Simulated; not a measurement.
# AlPO4 (P3_121): P_i (6-fold void), q = +2

How does the lattice of AlPO4 (P3_121) respond to P_i (6-fold void) at charge +2, and which states lie at the filling edge? The model is a cell of 72 host atoms with 1 P put in.

Main program and level: unnamed code; plane-wave PAW DFT, PBEsol; relaxation and single points of a defect supercell at fixed charge in a uniform background.

### 1. Starting point

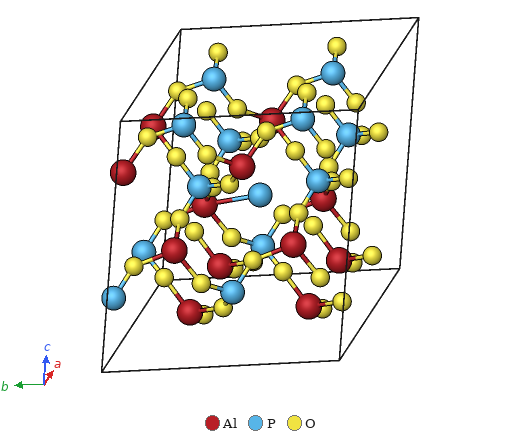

The starting structure, seen from a free direction (aluminium red, phosphorus blue, oxygen yellow).

The cell holds 73 atoms: 12 Al, 13 P and 48 O. Its edges and angles: a = 9.958 Å, b = 9.958 Å, c = 11.022 Å, α = 90.0°, β = 90.0°, γ = 120.0°. It derives from AlPO4 (space group P3_121). Nearest the centre at fractional (0.166, 0.012, 0.063): P73 at 0.00 Å, O12 at 2.22 Å, O7 at 2.23 Å, O69 at 2.23 Å, O35 at 2.24 Å, Al3 at 2.31 Å, O11 at 2.48 Å, P4 at 2.63 Å. The cell carries charge +2.

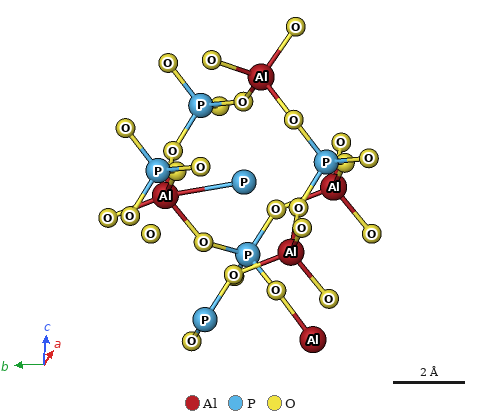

The atoms within 5 Å of the centre. Bonds to atoms that aren't drawn are left out.

As a file:

```xyz
73
Lattice="9.9577 0.0000 0.0000 -4.9788 8.6236 0.0000 0.0000 0.0000 11.0222" Properties=species:S:1:pos:R:3 pbc="T T T"
Al    2.3260    0.0000    3.6741
Al   -1.1630    2.0144    7.3481
Al    1.3264    2.2975    0.0000
P     2.3267    0.0000    9.1851
P    -1.1634    2.0150    1.8370
P     1.3261    2.2968    5.5111
O     0.2493    1.7871    1.2808
O     0.8171    3.6341    4.9548
O    -1.0664    3.2024    8.6289
O     2.7387    2.5247    6.0673
O     3.3066    0.6777    2.3933
O     1.4230    1.1094    9.7414
O     1.3434    1.2550    4.3815
O     3.2202    0.5360    8.0555
O     2.9046    2.5208    0.7074
O    -1.1460    3.0568    2.9666
O     0.7308    3.7758   10.3148
O     0.4151    1.7910    6.6407
Al   -0.1634    4.3118    3.6741
Al   -3.6524    6.3262    7.3481
Al   -1.1630    6.6093    0.0000
P    -0.1627    4.3118    9.1851
P    -3.6528    6.3268    1.8370
P    -1.1634    6.6086    5.5111
O    -2.2402    6.0989    1.2808
O    -1.6723    7.9459    4.9548
O    -3.5558    7.5142    8.6289
O     0.2493    6.8365    6.0673
O     0.8171    4.9895    2.3933
O    -1.0664    5.4212    9.7414
O    -1.1460    5.5668    4.3815
O     0.7308    4.8478    8.0555
O     0.4151    6.8326    0.7074
O    -3.6354    7.3686    2.9666
O    -1.7586    8.0877   10.3148
O    -2.0743    6.1028    6.6407
Al    7.3048    0.0000    3.6741
Al    3.8159    2.0144    7.3481
Al    6.3053    2.2975    0.0000
P     7.3056    0.0000    9.1851
P     3.8155    2.0150    1.8370
P     6.3049    2.2968    5.5111
O     5.2281    1.7871    1.2808
O     5.7960    3.6341    4.9548
O     3.9124    3.2024    8.6289
O     7.7175    2.5247    6.0673
O     8.2854    0.6777    2.3933
O     6.4019    1.1094    9.7414
O     6.3223    1.2550    4.3815
O     8.1991    0.5360    8.0555
O     7.8834    2.5208    0.7074
O     3.8329    3.0568    2.9666
O     5.7097    3.7758   10.3148
O     5.3940    1.7910    6.6407
Al    4.8154    4.3118    3.6741
Al    1.3264    6.3262    7.3481
Al    3.8159    6.6093    0.0000
P     4.8161    4.3118    9.1851
P     1.3261    6.3268    1.8370
P     3.8155    6.6086    5.5111
O     2.7387    6.0989    1.2808
O     3.3066    7.9459    4.9548
O     1.4230    7.5142    8.6289
O     5.2281    6.8365    6.0673
O     5.7960    4.9895    2.3933
O     3.9124    5.4212    9.7414
O     3.8329    5.5668    4.3815
O     5.7097    4.8478    8.0555
O     5.3940    6.8326    0.7074
O     1.3434    7.3686    2.9666
O     3.2202    8.0877   10.3148
O     2.9046    6.1028    6.6407
P     1.5929    0.1061    0.6912
```

Known beforehand: the electronic dielectric constant, (2.41, 2.41, 2.45), and the static one, 4.71, from a response run on this crystal (DFPT, PBEsol) at that run's own cell.

The cell's shortest repeat is 10.0 Å.

The total moment is held at 1 μB.

### 2. Relaxing the atoms, PBEsol

Each atom starts 0.05 Å or so off its site in a random direction. Forces are taken at one point at (¼, ¼, ¼). The cell holds 2 electrons fewer than the neutral one, with a uniform background that keeps it neutral on the whole. The electron count is odd, so at least one spin is unpaired; this run locks the moment at 1 μB.

Input file qp2_M1.relax/input.yaml:

```yaml
crystal:
  lattice:
    - [4.9788425, 3.0e-08, 0.0]
    - [-2.48942127, 4.31180407, 0.0]
    - [0.0, 0.0, 11.02217119]
  atoms:
    - { symbol: Al, position: [0.46717172, 0.0, 0.33333333] }
    - { symbol: Al, position: [0.0, 0.46717172, 0.66666667] }
    - { symbol: Al, position: [0.53282828, 0.53282828, 0.0] }
    - { symbol: P, position: [0.46732054, 0.0, 0.83333333] }
    - { symbol: P, position: [0.0, 0.46732054, 0.16666667] }
    - { symbol: P, position: [0.53267946, 0.53267946, 0.5] }
    - { symbol: O, position: [0.25729462, 0.41445917, 0.11620082] }
    - { symbol: O, position: [0.58554083, 0.84283545, 0.44953416] }
    - { symbol: O, position: [0.15716455, 0.74270538, 0.78286749] }
    - { symbol: O, position: [0.84283545, 0.58554083, 0.55046584] }
    - { symbol: O, position: [0.74270538, 0.15716455, 0.21713251] }
    - { symbol: O, position: [0.41445917, 0.25729462, 0.88379918] }
    - { symbol: O, position: [0.41536402, 0.29106463, 0.3975139] }
    - { symbol: O, position: [0.70893537, 0.12429939, 0.73084723] }
    - { symbol: O, position: [0.87570061, 0.58463598, 0.06418056] }
    - { symbol: O, position: [0.12429939, 0.70893537, 0.26915277] }
    - { symbol: O, position: [0.58463598, 0.87570061, 0.93581944] }
    - { symbol: O, position: [0.29106463, 0.41536402, 0.6024861] }
  supercell: [2, 2, 1]
  defects:
    - { interstitial: { symbol: P, position: [0.166121, 0.012299, 0.062707] } }
total_charge: 2
basis:
  ecutwfc: 420
  xc_grid: 2
hamiltonian:
  xc: pbesol
kpoints:
  mp_grid: { grid: [1, 1, 1], shift: [0.25, 0.25, 0.25] }
magnetization:
  spin_polarized: true
  initial_magnetization: 1
  spin_locking: { lock_magnetization: hard }
scf:
  occupations: { method: fixed }
  max_iter: 100
output:
  forces: true
  charged_corrections: { epsilon: [2.41, 2.41, 2.45], static_epsilon: 4.71 }
relax:
  f_tol: 0.02
  max_steps: 80
  random_displacement: { amplitude: 0.05, seed: 9351 }
checkpoint:
  write: "../qp2_M1.relax.run"
  compress: false
  write_wavefunctions: true
  write_every: 100000
```

Started as:

```bash
dft run input.yaml --threads 4 --pin off --max-ram 7536MiB --backend cpu --events-out ev --progress --plain --runs-dir out
```

Numbers of over 12 decimals in the logs are rounded to 6 here.

Output:

```text
[... repeated set-up lines and file paths are left out, and long positions are rounded to six places ...]
Engine: dft, aarch64-unknown-linux-gnu
Pseudopotentials: kind: paw
Pseudopotential: Al, paw, valence charge 3, recommended cutoff 420 eV (normal), Al.paw
Pseudopotential: P, paw, valence charge 5, recommended cutoff 420 eV (normal), P.paw
Pseudopotential: O, paw, valence charge 6, recommended cutoff 420 eV (normal), O.paw
Functional definition: PBEsol
  exchange = pbesol_x
  correlation = pbesol_c
Crystal: 73 atoms, lattice volume = 946.487 Å³
Basis set: ecut = 420 eV, 18493 PW (Γ), exchange–correlation on 144×144×150 points (8 copies of the dense FFT grid, shifted against one another)
Bands: 267, of which v1, the nominal top of the filled ones, is band 194 counted from 1 (193 counted from 0)
Symmetry: 1 space group operations
k-points: 1
Non-local potential: Al, projectors of the file, l = 0: 2, l = 1: 2, l = 2: 1
Non-local potential: P, projectors of the file, l = 0: 2, l = 1: 2, l = 2: 2
Non-local potential: O, projectors of the file, l = 0: 2, l = 1: 2, l = 2: 1
PAW form: soft (Blöchl's): semilocal exchange-correlation on the pseudo side does not see the compensation charge
PAW frozen core: Al, regenerated for the run's functional, and the local potential with it (the file was generated under x = pbe(κ = 0.804, μ = 0.219515), c = pbe(β = 0.066725))
PAW frozen core: P, regenerated for the run's functional, and the local potential with it (the file was generated under x = pbe(κ = 0.804, μ = 0.219515), c = pbe(β = 0.066725))
PAW frozen core: O, regenerated for the run's functional, and the local potential with it (the file was generated under x = pbe(κ = 0.804, μ = 0.219515), c = pbe(β = 0.066725))
PAW one-centre angular grid: Al, 110 points (default); XC on 64 Gauss nodes
PAW one-centre angular grid: P, 110 points (default); XC on 64 Gauss nodes
PAW one-centre angular grid: O, 110 points (default); XC on 64 Gauss nodes
Initial density: superposition of atomic densities (chi_scale 0.1, normalization cell, long waves kept (reshape's long-wave potential 0.27 eV rms))
Starting moments: Σ|m| = 1 μB on 73 of 73 sites
Initial wavefunctions: pseudopotential atomic-orbital guess
Functional: x = pbesol(κ = 0.804, μ = 0.123457), c = pbesol(β = 0.046)
SCF iter   1: F=—  HF=-42946.840854 eV  |F-HF|=—  |Δ(HF+E_count)|=         —  Δρ=6.42e-2 (↑6.36e-2 ↓6.42e-2)  dr2=1.41e2  dr2_m=1.88e-1  M=1.000 μB ∫|m|=1.041 μB  β_m=0.30  ethr=3.10e-3  ⟨swp⟩=5.0  Hψ=1744  notcnv=0  defer=142
preconditioner: auto → Resta (q_TF=auto, 2.350 Å⁻¹)  ε∞=2.8  [insulator: Δε(μ)=0.479 eV  Ē_g=17.417 eV  n_scr=212 (ndim 8)  ℏωp=23.4 eV  f_vac=0.012  ε∞_Penn≈2.8]
spin=Collinear: Resta preconditioning applied to the charge; magnetization (m = ρ↑ − ρ↓) channel mixes plain (no charge-response kernel on spin).
SCF iter   2: F=—  HF=-42912.453885 eV  |F-HF|=—  |Δ(HF+E_count)|=    3.44e1  Δρ=2.90e-2 (↑2.88e-2 ↓2.90e-2)  dr2=2.84e1  dr2_m=9.94e-2  M=1.000 μB ∫|m|=1.035 μB  β_m=0.41  ethr=3.10e-3  ⟨swp⟩=4.0  Hψ=954  notcnv=0  defer=143
SCF iter   3: F=—  HF=-42905.414522 eV  |F-HF|=—  |Δ(HF+E_count)|=    7.04e0  Δρ=1.31e-2 (↑1.31e-2 ↓1.28e-2)  dr2=3.08e0  dr2_m=2.85e-2  M=1.000 μB ∫|m|=1.067 μB  β_m=0.67  ethr=3.10e-3  ⟨swp⟩=3.0  Hψ=854  notcnv=0  defer=140
SCF iter   4: F=—  HF=-42905.194707 eV  |F-HF|=—  |Δ(HF+E_count)|=   2.20e-1  Δρ=2.54e-3 (↑2.54e-3 ↓2.20e-3)  dr2=1.96e-1  dr2_m=2.98e-3  M=1.000 μB ∫|m|=1.072 μB  β_m=0.60  ethr=7.96e-4  ⟨swp⟩=3.0  Hψ=898  notcnv=0  defer=142
SCF iter   5: F=—  HF=-42905.194183 eV  |F-HF|=—  |Δ(HF+E_count)|=   5.23e-4  Δρ=2.13e-3 (↑2.13e-3 ↓8.52e-4)  dr2=6.26e-2  dr2_m=8.18e-3  M=1.000 μB ∫|m|=1.060 μB  β_m=0.68  ethr=5.06e-5  ⟨swp⟩=4.0  Hψ=798  notcnv=0  defer=143
SCF iter   6: F=—  HF=-42905.222792 eV  |F-HF|=—  |Δ(HF+E_count)|=   2.86e-2  Δρ=5.81e-3 (↑5.81e-3 ↓7.04e-4)  dr2=3.34e-1  dr2_m=6.53e-2  M=1.000 μB ∫|m|=1.066 μB  β_m=0.46  ethr=1.62e-5  ⟨swp⟩=3.5  Hψ=859  notcnv=0  defer=143  recentre
SCF iter   7: F=—  HF=-42905.217431 eV  |F-HF|=—  |Δ(HF+E_count)|=   5.36e-3  Δρ=1.70e-3 (↑1.70e-3 ↓3.35e-4)  dr2=2.92e-2  dr2_m=5.81e-3  M=1.000 μB ∫|m|=1.058 μB  β_m=0.46  ethr=1.62e-5  ⟨swp⟩=3.5  Hψ=864  notcnv=0  defer=143
SCF iter   8: F=—  HF=-42905.222179 eV  |F-HF|=—  |Δ(HF+E_count)|=   4.75e-3  Δρ=1.16e-3 (↑1.16e-3 ↓1.40e-4)  dr2=1.22e-2  dr2_m=2.91e-3  M=1.000 μB ∫|m|=1.056 μB  β_m=0.54  ethr=7.53e-6  ⟨swp⟩=2.5  Hψ=642  notcnv=0  defer=143
SCF iter   9: F=—  HF=-42905.222573 eV  |F-HF|=—  |Δ(HF+E_count)|=   3.94e-4  Δρ=1.22e-3 (↑1.22e-3 ↓7.87e-5)  dr2=1.32e-2  dr2_m=3.29e-3  M=1.000 μB ∫|m|=1.057 μB  β_m=0.67  ethr=3.16e-6  ⟨swp⟩=2.0  Hψ=552  notcnv=0  defer=143
SCF iter  10: F=—  HF=-42905.222976 eV  |F-HF|=—  |Δ(HF+E_count)|=   4.02e-4  Δρ=1.13e-3 (↑1.13e-3 ↓6.95e-5)  dr2=1.16e-2  dr2_m=2.75e-3  M=1.000 μB ∫|m|=1.057 μB  β_m=0.84  ethr=3.16e-6  ⟨swp⟩=2.5  Hψ=549  notcnv=0  defer=143
SCF iter  11: F=—  HF=-42905.222940 eV  |F-HF|=—  |Δ(HF+E_count)|=   3.54e-5  Δρ=1.21e-3 (↑1.21e-3 ↓7.57e-5)  dr2=1.31e-2  dr2_m=3.12e-3  M=1.000 μB ∫|m|=1.057 μB  β_m=0.92  ethr=3.01e-6  ⟨swp⟩=2.0  Hψ=559  notcnv=0  defer=143
SCF iter  12: F=—  HF=-42905.222759 eV  |F-HF|=—  |Δ(HF+E_count)|=   1.81e-4  Δρ=8.15e-4 (↑8.15e-4 ↓5.44e-5)  dr2=5.86e-3  dr2_m=1.43e-3  M=1.000 μB ∫|m|=1.057 μB  β_m=0.68  ethr=3.01e-6  ⟨swp⟩=3.5  Hψ=732  notcnv=0  defer=143
SCF iter  13: F=—  HF=-42905.221412 eV  |F-HF|=—  |Δ(HF+E_count)|=   1.35e-3  Δρ=8.93e-4 (↑8.93e-4 ↓6.18e-5)  dr2=6.94e-3  dr2_m=1.74e-3  M=1.000 μB ∫|m|=1.058 μB  β_m=0.14  ethr=1.51e-6  ⟨swp⟩=3.0  Hψ=832  notcnv=0  defer=143
SCF iter  14: F=—  HF=-42905.221467 eV  |F-HF|=—  |Δ(HF+E_count)|=   5.49e-5  Δρ=1.44e-3 (↑1.44e-3 ↓1.66e-4)  dr2=1.86e-2  dr2_m=4.47e-3  M=1.000 μB ∫|m|=1.048 μB  β_m=0.12  ethr=1.51e-6  ⟨swp⟩=3.0  Hψ=743  notcnv=0  defer=143  recentre
SCF iter  15: F=—  HF=-42905.221524 eV  |F-HF|=—  |Δ(HF+E_count)|=   5.72e-5  Δρ=8.44e-4 (↑8.44e-4 ↓1.36e-4)  dr2=7.10e-3  dr2_m=1.38e-3  M=1.000 μB ∫|m|=1.053 μB  β_m=0.32  ethr=1.51e-6  ⟨swp⟩=2.5  Hψ=550  notcnv=0  defer=143
SCF iter  16: F=—  HF=-42905.221685 eV  |F-HF|=—  |Δ(HF+E_count)|=   1.61e-4  Δρ=2.31e-3 (↑2.31e-3 ↓6.15e-5)  dr2=4.61e-2  dr2_m=1.17e-2  M=1.000 μB ∫|m|=1.056 μB  β_m=0.23  ethr=1.51e-6  ⟨swp⟩=2.5  Hψ=873  notcnv=0  defer=143  recentre
SCF iter  17: F=—  HF=-42905.221548 eV  |F-HF|=—  |Δ(HF+E_count)|=   1.37e-4  Δρ=1.16e-3 (↑1.16e-3 ↓4.57e-5)  dr2=1.12e-2  dr2_m=2.98e-3  M=1.000 μB ∫|m|=1.058 μB  β_m=0.08  ethr=1.51e-6  ⟨swp⟩=1.0  Hψ=398  notcnv=0  defer=143
[...]
relax step  10: F+E_penalty+E_count = -42910.88754468 eV  Δ(F+E_penalty+E_count) = +3.619e-2 eV  max|allowed force component| = 5.351e-1 eV/Å  Δτ_max = 0.2000 Å  (7 SCF iters, dr2 threshold 3.00e-5 eV, rejected (line search))
relax step  11: F+E_penalty+E_count = -42910.95754254 eV  Δ(F+E_penalty+E_count) = -3.381e-2 eV  max|allowed force component| = 1.636e-1 eV/Å  Δτ_max = 0.0973 Å  (10 SCF iters, accepted)
relax step  12: F+E_penalty+E_count = -42910.96256227 eV  Δ(F+E_penalty+E_count) = -5.020e-3 eV  max|allowed force component| = 1.103e-1 eV/Å  Δτ_max = 0.0259 Å  (6 SCF iters, dr2 threshold 7.98e-6 eV, accepted)
relax step  13: F+E_penalty+E_count = -42910.93365676 eV  Δ(F+E_penalty+E_count) = +2.891e-2 eV  max|allowed force component| = 5.645e-1 eV/Å  Δτ_max = 0.1427 Å  (8 SCF iters, dr2 threshold 3.63e-6 eV, rejected (line search))
relax step  14: F+E_penalty+E_count = -42910.96998239 eV  Δ(F+E_penalty+E_count) = -7.420e-3 eV  max|allowed force component| = 4.490e-2 eV/Å  Δτ_max = 0.0439 Å  (10 SCF iters, accepted)
relax step  15: F+E_penalty+E_count = -42910.97164372 eV  Δ(F+E_penalty+E_count) = -1.661e-3 eV  max|allowed force component| = 4.486e-2 eV/Å  Δτ_max = 0.0335 Å  (8 SCF iters, accepted)
SCF iter   1: F=—  HF=-42910.973893 eV  |F-HF|=—  |Δ(HF+E_count)|=         —  Δρ=3.47e-4 (↑3.47e-4 ↓3.17e-4)  dr2=2.16e-3  dr2_m=6.17e-5  M=1.000 μB ∫|m|=1.068 μB  β_m=0.30  ethr=5.52e-6  ⟨swp⟩=6.0  Hψ=1064  notcnv=0  defer=143
SCF iter   2: F=—  HF=-42910.973616 eV  |F-HF|=—  |Δ(HF+E_count)|=   2.76e-4  Δρ=2.47e-4 (↑2.47e-4 ↓2.24e-4)  dr2=1.07e-3  dr2_m=3.39e-5  M=1.000 μB ∫|m|=1.068 μB  β_m=0.64  ethr=5.58e-7  ⟨swp⟩=2.0  Hψ=561  notcnv=0  defer=143
SCF iter   3: F=—  HF=-42910.973391 eV  |F-HF|=—  |Δ(HF+E_count)|=   2.26e-4  Δρ=5.99e-5 (↑5.99e-5 ↓5.99e-5)  dr2=9.29e-5  dr2_m=7.68e-7  M=1.000 μB ∫|m|=1.068 μB  β_m=0.56  ethr=2.76e-7  ⟨swp⟩=2.0  Hψ=775  notcnv=0  defer=143
SCF iter   4: F=—  HF=-42910.972161 eV  |F-HF|=—  |Δ(HF+E_count)|=   1.23e-3  Δρ=1.74e-5 (↑1.74e-5 ↓1.73e-5)  dr2=5.50e-6  dr2_m=1.91e-7  M=1.000 μB ∫|m|=1.068 μB  β_m=0.75  ethr=2.40e-8  ⟨swp⟩=3.0  Hψ=861  notcnv=0  defer=143
SCF iter   5: F=—  HF=-42910.972163 eV  |F-HF|=—  |Δ(HF+E_count)|=   1.63e-6  Δρ=6.13e-6 (↑5.74e-6 ↓6.13e-6)  dr2=1.07e-6  dr2_m=1.39e-8  M=1.000 μB ∫|m|=1.068 μB  β_m=0.69  ethr=1.42e-9  ⟨swp⟩=3.0  Hψ=816  notcnv=0  defer=143
SCF iter   6: F=—  HF=-42910.972163 eV  |F-HF|=—  |Δ(HF+E_count)|=   4.95e-8  Δρ=2.15e-6 (↑2.14e-6 ↓2.15e-6)  dr2=1.32e-7  dr2_m=1.87e-9  M=1.000 μB ∫|m|=1.068 μB  β_m=0.70  ethr=2.76e-10  ⟨swp⟩=2.5  Hψ=785  notcnv=0  defer=143
SCF iter   7: F=-42910.972163 eV  HF=-42910.972163 eV  |F-HF|=9.37e-9  |Δ(HF+E_count)|=   2.28e-8  Δρ=8.87e-7 (↑8.87e-7 ↓8.81e-7)  dr2=2.36e-8  dr2_m=4.31e-10  M=1.000 μB ∫|m|=1.068 μB  ethr=2.58e-11  ⟨swp⟩=4.5  Hψ=1505  notcnv=0
SCF 16 converged in 7 iterations: F = -42910.972163 eV  dr2 = 2.36e-8
relax step  16: F+E_penalty+E_count = -42910.97216267 eV  Δ(F+E_penalty+E_count) = -5.190e-4 eV  max|allowed force component| = 1.791e-2 eV/Å  Δτ_max = 0.0100 Å  (7 SCF iters, accepted)
NSCF: frozen V_eff on 1 k-points
the band table was solved once a step of the walk had ended and its energy, with any forces and stress, was formed, with the checks that follow a solve (2808 applications of the Hamiltonian). They found nothing against the state; [...]
SCF converged after 7 iterations
Stability checked in part: among states of this total moment the steps that led to this state did not find it unstable. No probe was made; neither looks for a lower state of another moment (fixed_total_moment; see scf.lower_state_search)
Magnetization: 1.0000 μB (194.0000 up, 193.0000 down)
Absolute magnetization: 1.0705 μB (∫|ρ↑−ρ↓|, with the PAW one-centre terms)
Spin contamination: 0.0037 ħ² per cell (⟨S²⟩ above its minimum at these occupations)
Per-site moments (μB) at R_I (Å): [(-0.000170231, 0.716306), (2.3147231206118814e-6, 0.716519), (-1.9777231296431454e-6, 0.692871), [... 70 left out ...]
Free energy (F): -42910.972163 eV
Harris-Foulkes:  -42910.972163 eV  (|F-HF|=9.37e-9)
Internal energy: -42910.972163 eV  (E = F + TS)
E sigma→0 (E₀):  -42910.972163 eV
Fermi energy:    4.100726 (↑ 4.100726, ↓ 2.402830) eV
--- Per-component energies (eV) ---
  E_band       = -1819.489705
  E_kinetic    = 9815.453264
  E_local      = -24806.961152  (includes V_loc(G=0)·N_el)
  E_nonlocal   = 2841.269722
  E_hartree    = 8937.916358
  E_xc         = -4775.658721
  E_vxc        = -5641.320763  (∫ρ·V_xc dr)
  E_paw        = -20012.580983  (= ΣΔE_a)
  E_vpaw       = -1903.885835  (= ΣTr[D̂ρ^β])
  E_aug_tail   = 0.121170  (compensation charges beyond the density's cutoff)
  E_ewald      = -14913.054559
  E_core_change = 2.522737  (= ΣΔE_core)
  E_smearing   = -0.000000  (= −TS)
  E_closure    = 0.000000  (closes the sum)
  E_deformation_potential = 23.056590  (in the stress; not in F)
  Σ components = -42910.972163   (vs F -42910.972163, Δ=0.00e0)
--- Forces (eV/Å), atoms counted from 1 ---
  atom   1  Al    -0.00573408     0.00272882    -0.00222590
  atom   2  Al    -0.00232667    -0.00373761     0.00846260
  atom   3  Al     0.00016484     0.00113858    -0.00209952
  atom   4  P     -0.01096258    -0.01059363    -0.00114632
  [... 2 atoms left out ...]
  atom   7  O     -0.00460013     0.01164549     0.00979367
  [... 3 atoms left out ...]
  atom  11  O      0.00171561    -0.00044649     0.00422102
  atom  12  O      0.00446204    -0.00593832    -0.01222726
  [... 10 atoms left out ...]
  atom  23  P      0.00175446    -0.01451894    -0.00464880
  [... 10 atoms left out ...]
  atom  34  O      0.00542685    -0.00634058     0.00587319
  atom  35  O      0.00806651     0.01011830    -0.00097874
  [... 33 atoms left out ...]
  atom  69  O      0.00398016     0.00773862     0.00747020
  [... 3 atoms left out ...]
  atom  73  P     -0.01238414     0.00842947    -0.00672096
  max |Σ_I F_I| component: 8.33e-5 eV/Å
--- Charged-cell corrections in eV (Makov–Payne, q = +2.000 e, ε = 4.710) ---
  F (periodic)     = -42910.972163  (uncorrected; the corrections below are reported, never added to it)
  E_corr1          = +1.762961  (monopole, q²α_M/2εL)
  F Makov-Payne    = -42909.209201  (F + E_corr1; no measured alignment; for a localised charge, not one spread in a band: unchecked)
  no potential alignment in this run, which stands beside a crystal: run the host's input off dft write-host-input, and read the two finished runs by dft place-levels (neither reads a slab, a wire or a sheet, whose cell leaves a vacuum)
--- Band table (eV) ---
  k-point 0 ↑: bands = ["-19.0382", "-18.6183", "-17.8987", "-17.7881", [... 259 left out ...] "13.5575", "13.6371", "13.7092", "13.7470"]
  k-point 0 ↓: bands = ["-18.9883", "-18.5940", "-17.8903", "-17.7835", [... 259 left out ...] "13.5854", "13.6494", "13.7226", "13.7629"]
--- Relaxed structure (16 steps of the walk, 14 accepted, 0 SCFs on fresh bases) ---
  F+E_penalty+E_count = -42910.97216267 eV   max|allowed force component| = 1.791e-2 eV/Å
  atoms:
    - { symbol: Al, position: [0.231609, -0.002744, 0.327999] }
    - { symbol: Al, position: [-0.006138, 0.222280, 0.665578] }
    - { symbol: Al, position: [0.304907, 0.307307, -0.002553] }
    - { symbol: P, position: [0.223680, -0.009456, 0.848631] }
    [... 2 atoms left out ...]
    - { symbol: O, position: [0.140069, 0.234897, 0.105080] }
    [... 3 atoms left out ...]
    - { symbol: O, position: [0.366058, 0.080281, 0.208226] }
    - { symbol: O, position: [0.182019, 0.104715, 0.935309] }
    [... 10 atoms left out ...]
    - { symbol: P, position: [-0.000379, 0.710072, 0.167498] }
    [... 10 atoms left out ...]
    - { symbol: O, position: [0.063403, 0.841823, 0.262001] }
    - { symbol: O, position: [0.286460, 0.923843, 0.941275] }
    [... 33 atoms left out ...]
    - { symbol: O, position: [0.932301, 0.761116, 0.058763] }
    [... 3 atoms left out ...]
    - { symbol: P, position: [0.067139, 0.031637, 0.074140] }
```

Wall time 5.7 min (4 threads of Arm Neoverse V2, shared host); peak memory 2.8 GiB.

(Continued in part 2 of 2.)

[Logs are printed without paths, hosts, clocks, repeated set-up lines and the standing remarks that a program may print on its own settings, such as how far it seeks lower states.]

[Hosts, paths, dates, database ids (printed as entryN), source tags and the programs' standing remarks are cut or masked in the printed files.]

[A defect's name tells the site on which it was built; relaxed atoms can leave that site.]

[For some hosts the program warned that the k-mesh of the response run may be too coarse for force constants and the static dielectric constant; such warnings are not shown here.]
